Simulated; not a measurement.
# SiO2: normal modes

Aim: for SiO2, get the zone-centre phonons.

Computed with an electronic-structure code (DFT PBE, scalar-relativistic, plane waves, PAW, unless a step's input says otherwise).

3 further runs of the same task are left out: 1 that didn't finish, 2 set aside as unsound or not needed. Runs told in other sessions of the task aren't counted.

**What is known from experiment.**

**Q: Which phase do the measurements concern?**

A: They concern α-quartz, the trigonal form of SiO₂ that is stable at ordinary pressure from low temperature up to roughly 570 °C. Its space group is P3₁21, or P3₂21 for crystals of the opposite hand. The two forms have the same phonon frequencies.

**Q: What are the infrared-active phonon frequencies?**

A: They were obtained at 1.5 K by fitting the infrared reflectivity of a polished y-cut single crystal, with the transverse (TO) and longitudinal (LO) frequencies as free parameters [1]. For the A2 modes, polarised along the c axis, the TO/LO pairs are 360.7/384.8, 497.9/553.6, 773.7/789.9 and 1073.0/1238.7 cm⁻¹ [1]. For the E modes numbered 3 to 8, polarised perpendicular to c, they are 391.5/403.0, 454.0/510.5, 695.9/698.4, 797.2/810.0, 1063.7/1230.7 and 1157.2/1154.9 cm⁻¹ [1].

The last E pair has its LO frequency below its TO frequency because it lies inside the wide TO–LO interval of the pair before it. A calculation that lists LO modes by rising frequency will place 1154.9 before 1230.7 cm⁻¹, so TO and LO modes should not be paired by rank there. Calculated LO frequencies need the long-range electric field, with the wavevector along c for A2 and perpendicular to c for E.

**Q: Where are the main features of the ultraviolet spectrum?**

A: At 10 K, the reflectivity of a polished z-cut crystal, taken at 17.5° incidence, peaks at about 10.4, 11.4, 14.1 and 17.3 eV [2]. At this small angle the light's electric field lies mostly perpendicular to c. Kramers–Kronig analysis of the reflectivity puts the first peak of the absorption spectrum at about 10.5 eV [2]. The reflectivity and absorption peaks are different quantities and need not coincide, so a calculated spectrum is best compared with the matching one.

The first peak is generally assigned to an exciton, and its energy is not a band gap. A calculation that omits the attraction between electron and hole is therefore no fair match for it, even if its gap is accurate.

**Q: How large is the piezoelectric response?**

A: A direct quasi-static measurement with a Berlincourt meter, on an X-cut single crystal at room temperature, gave d₁₁ = 2.5 ± 0.1 pm/V [3]. The same paper quotes 2.31 pm/V from earlier work on single crystals and considers its own result to be in line with it [3]. The difference is 0.19 pm/V, nearly twice the stated uncertainty. For the shear coefficient d₁₄, the value quoted from the earlier work is 0.727 pm/V [3].

**Q: What are the refractive indices?**

A: Quartz-type microcrystals, found in the solid residue of an evaporated aqueous silicon colloid, have an ordinary index of 1.544 and an extraordinary index of 1.553 [4]. The birefringence is thus +0.009. Both indices agree with the usual visible-light values for quartz, 1.54 and 1.55.

Sources

[1] "Low-temperature infrared dielectric function of hyperbolic $\alpha$-quartz" (2019, arXiv:1902.03072)
[2] "Temperature dependence of reflectivity of amorphous silicon dioxide: Evidence of delocalized excitons weakly scattered by phonons" (2010, arXiv:1009.3873)
[3] "Piezoelectricity in Nominally Centrosymmetric Phases" (2021, arXiv:2109.12074)
[4] "Energy Electronegativity and Chemical Bonding" (2022, doi:10.3390/molecules27238215)

This is context; the session makes no direct comparison.

**1. The starting structure**

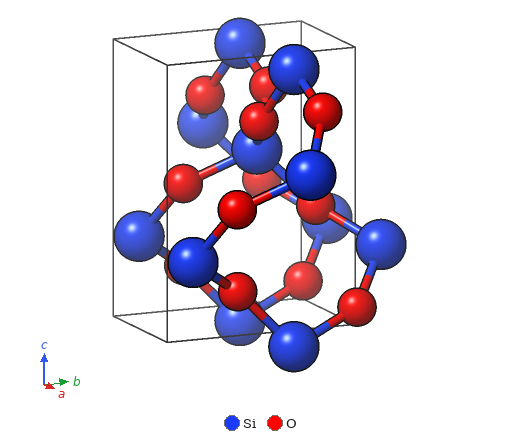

The starting structure, seen slightly off an axis (silicon blue, oxygen red). 2×1×1 cells are drawn. Atoms on the faces are drawn again on the opposite ones.

Coordinates:

```cif
data_structure
_symmetry_space_group_name_H-M 'P 1'
_symmetry_Int_Tables_number 1
_cell_length_a 5.0201
_cell_length_b 5.0201
_cell_length_c 5.5090
_cell_angle_alpha 90.000
_cell_angle_beta 90.000
_cell_angle_gamma 120.000
_cell_volume 120.24
loop_
_atom_site_label
_atom_site_type_symbol
_atom_site_fract_x
_atom_site_fract_y
_atom_site_fract_z
_atom_site_occupancy
Si1 Si 0.47651 0.00000 0.33333 1
Si2 Si 0.00000 0.47651 0.66667 1
Si3 Si 0.52349 0.52349 0.00000 1
O1 O 0.41446 0.25578 0.20544 1
O2 O 0.74422 0.15869 0.53877 1
O3 O 0.84131 0.58554 0.87211 1
O4 O 0.25578 0.41446 0.79456 1
O5 O 0.15869 0.74422 0.46123 1
O6 O 0.58554 0.84131 0.12789 1
```

It is the result of an earlier relaxation at this level (volume 13.36 Å³/atom; gap on the mesh: 5.68 eV).

**2. The reference cell**

Reference values: F = -5322.2226 eV; pressure 0.03 GPa; largest force 0.000 eV/Å; gap on the mesh 5.68 eV. It was computed beforehand with the settings of the runs below.

**3. Normal modes**

The input, input.yaml:

```yaml
crystal:
  lattice:
    - [5.0201408766, 0.0, 0.0]
    - [-2.5100704383, 4.3475695297, 0.0]
    - [0.0, 0.0, 5.5089608854]
  atoms:
    - { symbol: Si, position: [0.4765148429, 0.0, 0.3333333333] }
    - { symbol: Si, position: [0.0, 0.4765148429, 0.6666666667] }
    - { symbol: Si, position: [0.5234851571, 0.5234851571, 0.0] }
    - { symbol: O, position: [0.4144616149, 0.255776107, 0.2054400606] }
    - { symbol: O, position: [0.744223893, 0.1586855079, 0.5387733939] }
    - { symbol: O, position: [0.8413144921, 0.5855383851, 0.8721067272] }
    - { symbol: O, position: [0.255776107, 0.4144616149, 0.7945599394] }
    - { symbol: O, position: [0.1586855079, 0.744223893, 0.4612266061] }
    - { symbol: O, position: [0.5855383851, 0.8413144921, 0.1278932728] }
basis:
  ecutwfc: 420
kpoints:
  mp_grid: { grid: [6, 6, 4] }
hamiltonian:
  xc: pbe
scf:
  occupations: { method: gaussian, width: 0.05 }
output:
  eigenvalues: true
phonons:
  method: fd
  supercell: [1, 1, 1]
  amplitude: 0.02
  eigenvectors: true
  dielectric: false
```

Launch:

```
> dft run input.yaml --threads 2 --pin off --max-ram 5120MiB --backend cpu --events-out ev --progress --plain --runs-dir out
```

The program printed (excerpt; [...] marks lines left out):

```text
Warning: RAYON_NUM_THREADS=2 ignored (pool sized by the plan → 2); use --threads N
[...]
Pseudopotentials: kind: paw
Pseudopotential: Si, paw, valence charge 4, recommended cutoff 420 eV (normal), Si.paw
Pseudopotential: O, paw, valence charge 6, recommended cutoff 420 eV (normal), O.paw
Functional definition: PBE
[...]
Crystal: 9 atoms, lattice volume = 120.235 Å³
Basis set: ecut = 420 eV, 2365 PW (Γ), exchange–correlation on 72×72×80 points (8 copies of the dense FFT grid, shifted against one another)
Bands: 33, of which v1, the nominal top of the filled ones, is band 24 counted from 1 (23 counted from 0)
Symmetry: 6 space group operations
k-points: 24 of 144 (time reversal used)
[...]
SCF iter   1: F=—  HF=-5322.220045 eV  |F-HF|=—  |Δ(HF+E_count)|=         —  Δρ=1.52e-3  dr2=1.65e-3  ethr=1.77e-3  ⟨swp⟩=6.8  Hψ=4370  notcnv=0  defer=19
[...]
Symmetry: 1 space group operations
[...]
SCF iter   7: F=-5322.217895 eV  HF=-5322.217895 eV  |F-HF|=1.00e-11  |Δ(HF+E_count)|=  2.64e-11  Δρ=1.70e-7  dr2=2.64e-11  ethr=1.00e-12  ⟨swp⟩=4.2  Hψ=8220  notcnv=0
[...]
SCF converged after 7 iterations
Free energy (F): -5322.222559 eV
[...]
E sigma→0 (E₀):  -5322.222559 eV
Fermi energy:    4.836402 eV
[...]
--- Forces (eV/Å), atoms counted from 1 ---
  atom   1  Si     0.00017772     0.00000000     0.00000000
  atom   2  Si    -0.00008886     0.00015391     0.00000000
  atom   3  Si    -0.00008886    -0.00015391     0.00000000
  atom   4  O      0.00018579     0.00003901    -0.00042863
  atom   5  O     -0.00012668     0.00014140    -0.00042863
  atom   6  O     -0.00005911    -0.00018041    -0.00042863
  atom   7  O     -0.00005911     0.00018041     0.00042863
  atom   8  O      0.00018579    -0.00003901     0.00042863
[...]
--- Band table (eV; the first three rows and the last of 24) ---
[...]
--- Phonons: 9 displaced members + reference (amplitude 0.02 Å, Σ member SCF iterations 73) ---
  symmetry images taken by strict's conditions (phonons.symmetry_images: auto; settled by no image being taken that strict refuses)
  ASR residual: 1.626e-2 → 0.000e0 eV/Å²; symmetrization residual: 1.490e-2 eV/Å²
  largest component of a force at the reference: 4.3e-4 eV/Å
  ASR residual per site (eV/Å²): 1.63e-2 1.61e-2 1.61e-2 1.10e-2 1.23e-2 1.15e-2 1.15e-2 1.10e-2 1.23e-2
  Γ frequencies (cm⁻¹): 0.00 0.00 0.00 113.09 113.09 160.82 245.51 245.51 339.02 349.02 372.71 372.71 414.05 414.05 430.99 453.12 660.23 660.23 746.78 758.56 758.56 1029.56 1029.56 1035.12 1047.21 1130.28 1130.28
  density of states and harmonic sums: on the 14×14×11 q-mesh, interpolated from the force constants of a 1×1×1 supercell (no non-analytic term)
  largest difference from the sums on the solved wave vectors: F 2.97e-1 eV, S 4.85e-4 and C_V 1.88e-4 eV/K
[...]
```

Run time: 3.5 min. Hardware: 2 threads of Intel Xeon at 2.50GHz (Skylake/Cascade Lake), shared host; peak memory 0.56 GiB.

The modes, lowest first (cm⁻¹, without the LO–TO term): 1: 0, 2: 0, 3: 0, 4: 113, 5: 113, 6: 161, 7: 246, 8: 246, 9: 339, 10: 349, 11: 373, 12: 373, 13: 414, 14: 414, 15: 431, 16: 453, 17: 660, 18: 660, 19: 747, 20: 759, 21: 759, 22: 1030, 23: 1030, 24: 1035, 25: 1047, 26: 1130, 27: 1130. Three modes near zero are the rigid translations.

**4. Results**

| quantity | value |
| --- | --- |
| modes | 27 from 0 to 1130 cm⁻¹ |

No mode of this cell is imaginary beyond 10 cm⁻¹; other wave vectors were not probed.
